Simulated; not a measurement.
# The valence band of CeO2 as photoemission sees it, part 2 of 4

What would valence photoemission of CeO2 look like, and what sets its shape?

What experiments report for this system:
- Band energy, valence band edge position from XPS valence band spectrum, before conversion to hydrogen electrode scale: 2.75 eV (XPS valence band spectrum; pure sol-gel CeO2 powder; XPS valence band edge of a sol-gel powder; depends on energy reference and Fermi level position; paper converts it to 2.61 eV versus SHE). “Investigation on the Structural and Photocatalytic Performance of Oxygen-Vacancy-Enriched SnO2-CeO2 Heterostructures”, 2023, pmc:10607804.
- Spin–orbit splitting, Ce3+ 4f 2F5/2 to 2F7/2 electronic transition: 2127 cm⁻¹ (infrared absorption; Ce3+ in reduced ceria, literature band position; literature value from the introduction; Ce3+ defects in reduced ceria, so the transition includes crystal-field effects, not pure spin-orbit splitting). Quoted in “MOF-Derived CeO2 and CeZrOx Solid Solutions: Exploring Ce Reduction through FTIR and NEXAFS Spectroscopy”, 2023, pmc:9865843.
- Band energy, valence band maximum relative to vacuum level: -8.74 eV (UPS, He I 21.2 eV; synthesised powder; UPS cutoff and edge extrapolation on powder; depends on surface condition and dipole). “Observation of Fast Low‐Temperature Oxygen Ion Conduction in CeO2/β"‐Al2O3 Heterostructure”, 2024, pmc:11425223.

DFT, PBE, plane-wave PAW, default files, scalar-relativistic (the session's first sound run).

So far: The structure; The base run.

In doubt: the elements are of a kind flagged for part-filled d or f shells, though by formal charges that shell is empty here, so the flag may not apply; the elements are of a kind flagged for part-filled d or f shells, though by formal charges that shell is empty here, so the flag may not apply.

### 2. The base run (continued)

Window up to 6.6 eV. Shell moments, by row:

```tsv
element	shell	occupied states an atom	centre of occupied part (eV)	rms width of occupied part (eV)	centre up to the window's top (eV)	rms width up to the window's top (eV)
Ce	5s	1.832	-32.2	0.06454	-32.2	0.06454
Ce	6s	0.4218	-13.41	10.09	-12.84	10.4
Ce	5p	5.652	-14.9	1.803	-14.9	1.803
Ce	6p	0.2976	-1.557	0.9228	-1.231	1.533
Ce	5d	1.901	-6.66	7.295	-0.5004	8.303
Ce	4f	0.9998	-1.555	2.683	2.156	1.294
O	2s	1.688	-15.71	2.971	-15.36	3.905
O	2p	4.737	-2.22	3.439	-1.553	3.788
```

Table of broadened DOS, unweighted empty DOS by E, zero at the valence-band maximum; read off at these points:

```tsv
E (eV)	broadened DOS, unweighted empty DOS (states/eV/cell)
1.00	2.0e-5
1.50	0.131
2.00	8.18
2.36	15.6
2.50	14.1
3.00	5.03
3.50	0.386
4.00	6.9e-4
4.50	0
5.00	1.4e-4
5.50	0.0660
6.00	1.39
```

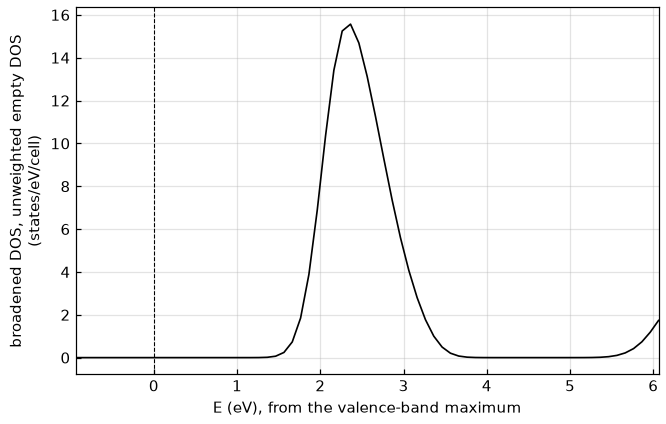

Broadened DOS, unweighted empty DOS, plotted against E.

Recipe: projected DOS times atomic cross section and asymmetry factor (unpolarised light, 60° from the beam), occupied states only, Fermi edge at 300 K, a Lorentzian width of 0.05 eV growing by 0 eV per eV of binding energy, and a resolution of 0.1 eV. Curves are cut 10 eV under the photon energy, above any shell that the free atom's threshold puts out of reach, or at the lower edge of the window: 10.9 eV at 21.2 eV, 30.8 eV at 40.8 eV, 33.9 eV at 250 eV, 33.9 eV at 1486.7 eV and 33.9 eV at 5950 eV. Matrix elements of the solid and inelastic losses aren't modelled, nor non-dipole terms, which matter above 3 keV.

Share of each shell in the spectrum's area (%), by photon energy:

```tsv
shell	21.2 eV	40.8 eV	250 eV	1486.7 eV	5950 eV
Ce 5s	0.0	0.0	5.9	16.7	27.7
Ce 5p	0.0	16.3	13.3	49.8	60.4
Ce 5d	16.4	4.4	2.2	6.9	2.8
Ce 4f	0.7	3.9	27.8	5.6	0.4
O 2s	0.0	6.5	25.0	17.5	7.5
O 2p	82.9	68.9	25.7	3.0	0.3
```

Cross sections used, in Mb an electron:

```tsv
shell	21.2 eV	40.8 eV	250 eV	1486.7 eV	5950 eV
Ce 5s	-	-	0.026	0.0017	1.3e-4
Ce 5p	-	0.61	0.020	0.0016	9.1e-5
Ce 5d	3.6	0.52	0.0099	6.8e-4	1.3e-5
Ce 4f	0.19	0.89	0.24	0.0011	4.0e-6
O 2s	-	0.40	0.059	9.4e-4	1.8e-5
O 2p	2.7	1.6	0.023	6.3e-5	3.1e-7
```

At this lattice the functional leaves a pressure of 5.9 GPa, which widens the bands against the functional's own equilibrium. The starting moments died away, so the state found is non-magnetic.

### 3. With spin–orbit coupling

This step: DFT, PBE, plane-wave PAW, default files, with spin-orbit coupling.

Spin–orbit coupling splits and shifts levels of heavy atoms, so the bands are solved again with spinors.

File input.yaml:

```yaml
crystal:
  lattice:
    - [0.0, 2.70365, 2.70365]
    - [2.70365, 0.0, 2.70365]
    - [2.70365, 2.70365, 0.0]
  atoms:
    - { symbol: Ce, position: [0.0, 0.0, 0.0], spin: 1.0, spin_axis: [0, 0, 1] }
    - { symbol: O, position: [0.75, 0.75, 0.75] }
    - { symbol: O, position: [0.25, 0.25, 0.25] }
magnetization:
  noncollinear: true
  spin_orbit: true
kpoints:
  mp_grid: { grid: [8, 8, 8] }
  band_path:
    path:
      - [[0.0, 0.0, 0.0], [0.5, 0.0, 0.5], [0.625, 0.25, 0.625]]
      - [[0.375, 0.375, 0.75], [0.0, 0.0, 0.0], [0.5, 0.5, 0.5], [0.5, 0.25, 0.75], [0.5, 0.0, 0.5]]
    npoints: 15
scf:
  occupations: { method: fermi_dirac, width: 0.02 }
  n_extra_bands: 20
hamiltonian:
  xc: pbe
  pseudopotentials: { kind: paw_fr }
output:
  forces: true
  stress: true
  dos:
    projected: true
    de: 0.05
    e_range: [-36, 12]
    nscf_kmesh: { grid: [14, 14, 14] }
    method: { smearing: { sigma: 0.08, scheme: gaussian } }
  fatbands: true
```

Run with:

```
dft run input.yaml --threads 2 --pin off --max-ram 4096MiB --backend cpu --events-out ev --progress --plain --runs-dir out
```

Numbers of over 12 decimals in the logs are rounded to 6 here.

Output:

```text
Warning: output.stress: scf.convergence.dr2_threshold = 1e-7 eV (the SCF's general default) is looser than the 3e-10 eV advised for a printed stress (1e-10 eV for each atom of the cell: 3). What an SCF threshold leaves in a stress goes as its square root, and in the free energy as the threshold itself, and one threshold admits the most on a small cell: [figures from the program's tests cut] Set scf.convergence.dr2_threshold to 3e-10 eV or tighter. The threshold is an SCF's pass mark: one that does not reach it within its budget of iterations ends unconverged, or closes short of it on a stop that the run arms, and scf.convergence.dr2_threshold's page says what that costs each kind of run
[...]
Crystal: 3 atoms, lattice volume = 39.526 Å³
Basis set: ecut = 420 eV, 749 PW (Γ), exchange–correlation on 54×54×54 points (8 copies of the dense FFT grid, shifted against one another)
Bands: 44, of which v1, the nominal top of the filled ones, is band 24 counted from 1 (23 counted from 0)
Symmetry: 8 space group operations + 8 with time reversal
[...]
k-points: 59 of 512 (time reversal used)
Projection manifold: j_resolved (fully-relativistic pseudo-atomic orbitals)
[...]
Starting moments: Σ|m| = 1 μB on 1 of 3 sites
[...]
SCF iter   1: F=—  HF=-7724.628253 eV  |F-HF|=—  |Δ(HF+E_count)|=         —  Δρ=2.08e-1  dr2=9.79e0  dr2_m=2.20e-1  ethr=3.10e-3  |M|=1.81e-4 ∫|m|=9.69e-2 μB  |m|>n=0.0e0 m-floor=0.0e0 τ_xc=0.0e0 mc-row=0.0e0  β_m=0.30  ⟨swp⟩=6.0  Hψ=12475  notcnv=0  defer=37
[...]
SCF iter   9: F=—  HF=-7721.713772 eV  |F-HF|=—  |Δ(HF+E_count)|=   2.37e-3  Δρ=3.79e-3  dr2=4.59e-5  dr2_m=1.30e-3  ethr=9.35e-5  |M|=1.35e-6 ∫|m|=3.28e-2 μB  |m|>n=0.0e0 m-floor=0.0e0 τ_xc=9.6e-6 mc-row=0.0e0  β_m=0.30  ⟨swp⟩=3.6  Hψ=3184  notcnv=0  defer=747
[...]
spin-set hold released at iteration 9 (site moments contracting): the magnetisation degrees of freedom join the quasi-Newton model from the next iteration; the mixer history was flushed
SCF iter  10: F=—  HF=-7721.714127 eV  |F-HF|=—  |Δ(HF+E_count)|=   3.55e-4  Δρ=2.91e-3  dr2=2.12e-5  dr2_m=7.66e-4  ethr=1.91e-7  |M|=6.39e-6 ∫|m|=2.66e-2 μB  |m|>n=0.0e0 m-floor=0.0e0 τ_xc=5.7e-6 mc-row=0.0e0  β_m=0.65  ⟨swp⟩=2.2  Hψ=4173  notcnv=0  defer=747
[...]
SCF iter  17: F=-7721.714898 eV  HF=-7721.714898 eV  |F-HF|=3.64e-12  |Δ(HF+E_count)|=  1.36e-10  Δρ=1.79e-7  dr2=1.75e-12  dr2_m=2.92e-12  ethr=5.05e-12  |M|=4.34e-9 ∫|m|=1.56e-6 μB  |m|>n=0.0e0 m-floor=0.0e0 τ_xc=1.1e-14 mc-row=0.0e0  ⟨swp⟩=2.6  Hψ=4432  notcnv=0
[...]
SCF 1 converged in 17 iterations: F = -7721.714898 eV  dr2 = 1.75e-12
[...]
NSCF: frozen V_eff on 92 k-points
[...]
SCF converged after 17 iterations
Magnetization: |M| = 0.0000 μB,  M = (+0.0000, +0.0000, -0.0000) μB
Absolute magnetization: 0.0000 μB (∫|m|, with the PAW one-centre terms)
  site 0: m = (+0.0000, +0.0000, +0.0000) μB, |m| = 0.0000 μB  (R = 0.97 Å)
  site 1: m = (+0.0000, +0.0000, -0.0000) μB, |m| = 0.0000 μB  (R = 0.97 Å)
  site 2: m = (-0.0000, -0.0000, -0.0000) μB, |m| = 0.0000 μB  (R = 0.97 Å)
Free energy (F): -7721.714898 eV
[...]
Internal energy: -7721.714898 eV  (E = F + TS)
E sigma→0 (E₀):  -7721.714898 eV
Fermi energy:    12.196465 eV
[...]
--- Stress (GPa, compression-positive) ---
        5.784146       0.000000       0.000000
        0.000000       5.784146       0.000000
       -0.000000       0.000000       5.784146
  P = ⅓ Tr σ = 5.7841 GPa (57.841 kbar)
--- Band table (eV; the first three rows and the last of 59) ---
  k-point 0: bands = [... 20 lower, 10.6452, 10.6452, 10.6452, 10.6452, 13.4651, 13.4651, 13.5855, 13.5855, ... 16 higher]
  k-point 1: bands = [... 20 lower, 10.5559, 10.5559, 10.5929, 10.5929, 13.4600, 13.4600, 13.5605, 13.5605, ... 16 higher]
  k-point 2: bands = [... 20 lower, 10.4287, 10.4287, 10.5051, 10.5051, 13.4088, 13.4088, 13.5284, 13.5284, ... 16 higher]
  k-point 58: bands = [... 20 lower, 10.4473, 10.4474, 10.6157, 10.6157, 13.1779, 13.1779, 13.3741, 13.3741, ... 16 higher]
```

It took 77 s on 2 threads of Arm Neoverse V2, shared host; peak memory 0.66 GiB; 2.6 min of CPU time.

Numbers from this step:

```yaml
free_energy: -7721.7149 eV
fermi_energy: 12.20 eV
symmetry_operations: 8
pressure: 5.784 GPa
gap_on_the_k_mesh: 1.910 eV
gap_on_the_path: 1.900 eV
least_direct_gap_on_the_path: 2.002 eV
valence_top_on_path: 0.0096 eV
```

The electronic bands at the labelled points (eV, zero at the valence-band maximum; v1 is the highest filled band, c1 the lowest empty one):

```tsv
point	v4	v3	v2	v1	c1	c2	c3	c4
Γ	-0.60	-0.60	-0.60	-0.60	2.22	2.22	2.34	2.34
X	-0.80	-0.80	-0.63	-0.63	1.93	1.93	2.12	2.12
U	-0.77	-0.77	-0.32	-0.32	1.96	1.96	2.18	2.18
jump to K	-0.77	-0.77	-0.32	-0.32	1.96	1.96	2.18	2.18
Γ	-0.60	-0.60	-0.60	-0.60	2.22	2.22	2.34	2.34
L	-0.84	-0.84	-0.72	-0.72	1.91	1.91	2.20	2.20
W	-0.75	-0.75	-0.69	-0.69	1.96	1.96	2.16	2.16
X	-0.80	-0.80	-0.63	-0.63	1.93	1.93	2.12	2.12
```

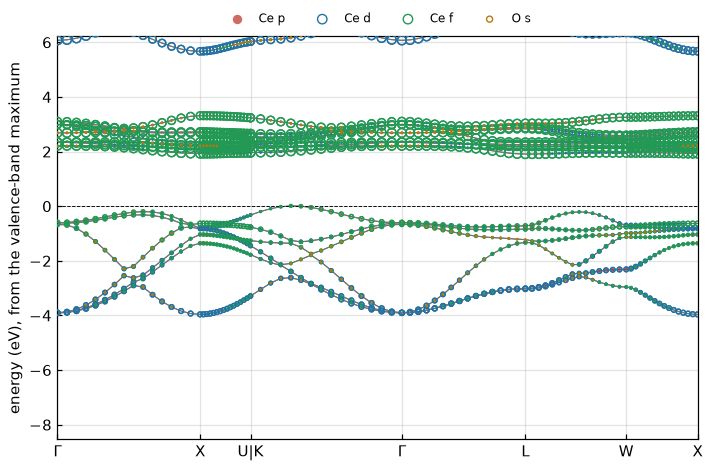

Electronic bands along the path; dots are coloured as in the legend, and their area grows with the weight.

The DOS has structure finer than the step of the table below, so its rows give means over 2.5 eV, whole bins alone (the curve runs from -34.1 to 6.62 eV). Peaks (eV: height): total -32.18: 9.05, -15.48: 6.94, 2.22: 20.2, 2.62: 14.9; O 2p -2.98: 2.91, -2.08: 3.05, -0.88: 4.18, -0.28: 4.15; Ce 5d -2.98: 0.985, 6.32: 3.11; Ce 5p -18.58: 2.43, -15.48: 4.11, -13.88: 2.54, -12.28: 1.85; Ce 4f 2.22: 19.6, 2.62: 13.5.

DOS against E, zero at the valence-band maximum; means over each step; 7 of 9 lines; values in states/eV/cell:

```tsv
E (eV)	total	O 2p	Ce 5d	Ce 5p	Ce 4f	O 2s	Ce 6p
-32.5	0.800	0.0217	0.0182	1.1e-4	1.6e-4	0.00479	0
-30.0	0	0	0	0	0	0	0
-27.5	0	0	0	0	0	0	0
-25.0	0	0	0	0	0	0	0
-22.5	0	0	0	0	0	0	0
-20.0	0.122	0.00168	0.00449	0.0611	4.4e-4	0.0525	0
-17.5	1.39	0.0280	0.109	0.584	0.00383	0.606	0
-15.0	1.29	0.0502	0.0509	0.832	0.00436	0.337	0
-12.5	1.20	0.0451	0.0294	0.782	0.00411	0.329	0
-10.0	6.8e-4	7.4e-6	0	4.0e-4	0	2.7e-4	0
-7.5	0	0	0	0	0	0	0
-5.0	0.0383	0.0253	0.0113	0	1.4e-4	4.2e-5	1.3e-4
-2.5	2.74	2.00	0.468	0	0.121	0.0172	0.0661
0.0	2.02	1.62	0.0693	0	0.264	0.00366	0.0545
2.5	5.60	0.335	0.0392	0	5.18	0.0189	0.00765
5.0	0.289	0.0641	0.211	0	0.00435	0.00233	3.9e-4
```

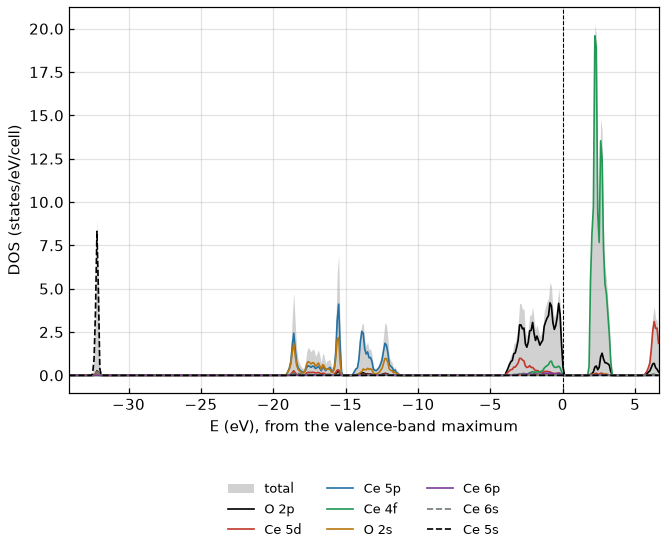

DOS against E.

This run's widths, added to any smearing of the DOS itself: Gaussian 0.1 eV, Lorentzian 0.05 eV plus 0.08 an eV of depth. Table of intensity by binding energy, zero at the valence-band maximum; values in % of the maximum within 13 eV:

```tsv
binding energy (eV)	21.2 eV	150 eV	1486.7 eV	5950 eV	8047.8 eV
0	28.1	24.2	15.9	2.79	2.21
5	1.54	0.922	2.70	2.10	2.07
10	0.144	1.17	10.2	10.2	10.2
15	-	9.07	82.3	81.0	80.8
20	-	2.74	21.0	19.5	19.5
25	-	0.379	3.72	4.44	4.81
30	-	0.896	13.5	20.7	23.9
```

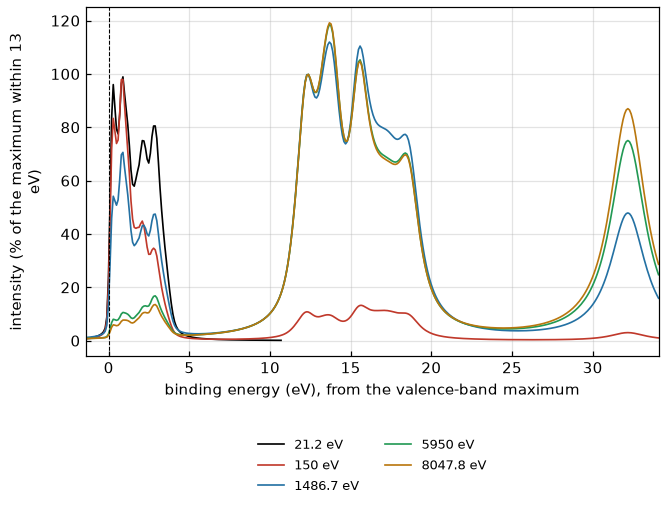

Intensity, plotted against binding energy.

Maxima picked by a test of local sharpness, so broad peaks and shoulders can be missing; peaks within 0.45 eV of a curve's cut are left out. Valence peaks, by row:

```tsv
photon energy (eV)	binding energy (eV)	height (% of the maximum within 13 eV)	main shell	its share (%)
21.2	2.858	81.03	O 2p	70.1
21.2	2.108	75.5	O 2p	80.88
21.2	0.8577	100	O 2p	92.46
21.2	0.2577	96.55	O 2p	95.23
150	15.66	13.26	O 2s	67.39
150	13.61	9.707	O 2s	49.03
150	12.31	10.83	O 2s	61.15
150	2.808	34.68	O 2p	81.63
150	2.058	44.95	O 2p	67.11
150	0.8077	100	Ce 4f	54
150	0.3077	83.37	O 2p	54
1487	32.16	47.89	Ce 5s	96.91
1487	18.36	77.41	Ce 5p	63.8
1487	15.56	110.5	Ce 5p	70.85
1487	13.71	112	Ce 5p	84.81
1487	12.31	100	Ce 5p	76.85
1487	2.858	47.71	Ce 5d	65.93
1487	2.158	43.41	Ce 5d	44.1
1487	0.8577	71.71	Ce 4f	65.13
1487	0.3077	54.49	Ce 4f	60.94
5950	32.16	75.04	Ce 5s	98.56
5950	18.41	70.38	Ce 5p	82.44
5950	15.56	105.4	Ce 5p	87.07
5950	13.71	118.7	Ce 5p	93.91
5950	12.36	100	Ce 5p	90.36
5950	2.858	16.86	Ce 5d	74.97
5950	0.9077	10.6	Ce 4f	32.69
5950	0.3077	8.1	Ce 4f	32.05
8048	32.16	86.99	Ce 5s	98.79
8048	18.41	69.72	Ce 5p	84.45
8048	15.56	104.9	Ce 5p	88.82
8048	13.71	119.3	Ce 5p	94.77
8048	12.36	100	Ce 5p	91.7
8048	2.858	13.59	Ce 5d	71.53
8048	0.9077	7.746	Ce 5d	34.36
```

Spectra as before, but with a recipe of its own (widths, and in some runs the light), which changes peak heights and what is resolved: Gaussian 0.1 eV, Lorentzian 0.05 eV plus 0.08 times the binding energy, unpolarised light, analyser at 54.7°, Fermi edge at 77 K; some photon energies differ too.

The two runs compared:

```tsv
quantity	this run	base run	difference
gap on the path (eV)	1.9002	1.9828	-0.0826
least direct gap on the path (eV)	2.0022	2.071	-0.0688
gap on the k-mesh (eV)	1.9099	1.9918	-0.0820
```

The two runs differ clearly in the gap on the path: 1.90 eV against 1.98 eV.

At this level the gap is 1.90 eV on the path. The starting moments have collapsed: the run ends non-magnetic.

(Part 2 of 4 ends here.)

[Logs are printed without paths, hosts, clocks, repeated set-up lines and the standing remarks that a program may print on its own settings, such as how far it seeks lower states.]

[Hosts, paths, dates, database ids (printed as entryN), source tags and the programs' standing remarks are cut or masked in the printed files.]

[Maps of the electrostatic potential energy from the program leave out the sawtooth potential of an applied field or a dipole correction, so their vacuum need not be flat; work functions include it.]

[Peak lists hold at most the 14 tallest peaks of each spectrum; further lines can be left out.]
